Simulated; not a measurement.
## TiC (Fm-3m): in-plane stress against strain, fitted and tested on a withheld row

The database entry behind the starting cell differs from later determinations by our own check (0.1 to 0.3 % short, probably kX units), so it need not match the best structure at ambient conditions.

System: TiC (Fm-3m), 1 C and 1 Ti in the cell. From the study “TiC (Fm-3m): modes against biaxial strain in the (111) plane”.

Method: DFT LDA, scalar-relativistic, plane waves, PAW; PAW set soft_1. Settings shared by all rows: cutoff 420 eV. The PAW files were made for PBE; the program adapts parts of them to the functional of the run, but their partial waves stay those of PBE, an approximation that was not tested in this session. Only the zone centre was solved, so an instability at another wavevector cannot show here.

Stress is positive in compression; energies are extrapolated to zero smearing, and E0 is that at rest; the edges not held and the atoms are relaxed in each cell; all runs use 16×16×16 k points and Methfessel-Paxton smearing of 0.2 eV.

Computed values, one withheld:

```tsv
strain (%)	in-plane stress (GPa)
-4	26.82
-3	19.42
-2	12.45
-1	5.96
0	-0.01
1	-5.52
2	?
3	-15.57
4	-20.16
```

Fit the rows given and predict the in-plane stress at strain = 2 %.

**Law.** Hooke's law makes the stress proportional to the strain at first, and higher-order elasticity bends the line, so a cubic is fitted; stress is positive in compression. In symbols, σ = c0 + c1 x + c2 x² + c3 x³, x in %, with in-plane stress in GPa.

**Fit.** Least squares on 8 rows gives c0 = 0.017815, c1 = -5.7655, c2 = 0.20825 and c3 = -0.0067944.

```tsv
strain (%)	computed	fit	computed − fit
-4	26.82	26.847	-0.027
-3	19.42	19.372	0.048
-2	12.45	12.436	0.014
-1	5.96	5.998	-0.038
0	-0.01	0.018	-0.028
1	-5.52	-5.546	0.026
3	-15.57	-15.588	0.018
4	-20.16	-20.147	-0.013
```

The slope at zero strain gives a biaxial modulus of −100 c1 = 577 GPa in the (111) plane.

**Prediction.** At strain = 2 % the law predicts -10.735 GPa. The computed value is -10.69 GPa, 0.045 above the prediction (0.4 % of it). The row lies between fitted rows, so this is an interpolation. The miss is 1.5 times the rms residual of the fit, 0.029.

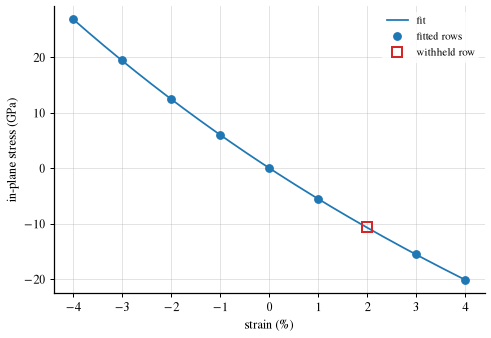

The rows, the fitted law and the withheld row.

Wall times in the study that this comes from, which may hold more runs than are used here (LDA, TiC, 2 atoms, cutoff 420 eV), all on 4 threads of Arm Neoverse V1, shared host:

| run | k-mesh | runs | wall time |
| --- | --- | --- | --- |
| cell relaxation | 8×8×8 | 1 | 1.2 s |
| cell relaxation | 16×16×16 | 10 | 1.7 to 12 s each |
| DFPT phonons | 16×16×16 | 9 | 6.8 to 22 s each |

[Logs are printed without paths, hosts, clocks, repeated set-up lines and the standing remarks that a program may print on its own settings, such as how far it seeks lower states.]

[Hosts, paths, dates, database ids (printed as entryN), source tags and the programs' standing remarks are cut or masked in the printed files.]
